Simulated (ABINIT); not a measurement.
# Bands of SrHfO₃ along high-symmetry lines

SrHfO₃, cubic, space group Pm3̄m (No. 221), with a = 4.114 Å. The plot shows bands calculated in ABINIT with the PBEsol functional (a plane-wave cutoff of 980 eV). Dots are the computed points. Zero is the top of the valence band.

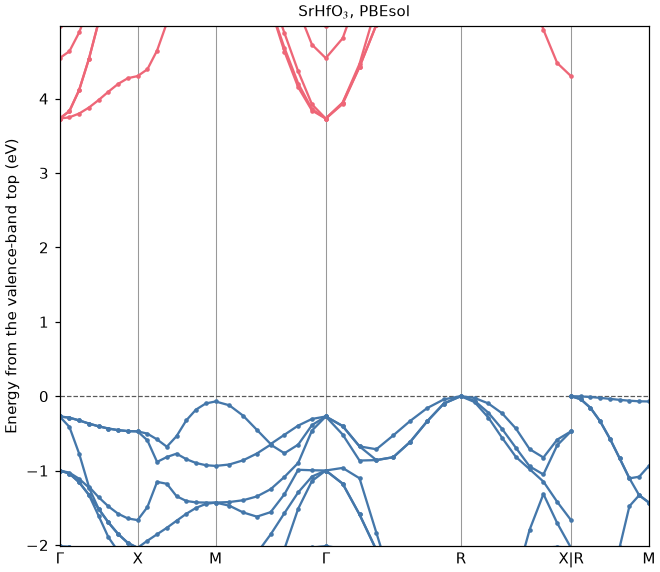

## Read from the plot

1. Where on the path is the highest filled state?
2. Where does the lowest empty state lie?
3. Is the gap on this path direct, and how large is it?

## Answers

1. At R.
2. At Γ.
3. Indirect, 3.73 eV; the smallest vertical gap is 4.00 eV.

PBEsol as a rule gives too small a gap, so the measured one is probably larger. The run leaves out spin–orbit coupling, which for Hf splits and shifts bands noticeably.

Wall times in the study that this comes from, which may hold more runs than are used here (ABINIT, PBEsol, SrHfO3, 5 atoms, cutoff 36 Ha), all on 4 MPI ranks of AMD EPYC 9R45 (Zen 5), shared host:

| run | k-mesh | wall time |
| --- | --- | --- |
| SCF | 6×6×6 | 19 s |
| bands | – | 31 s |

Each time is that of one step. Some steps read the files of earlier runs, which need not all be listed here.
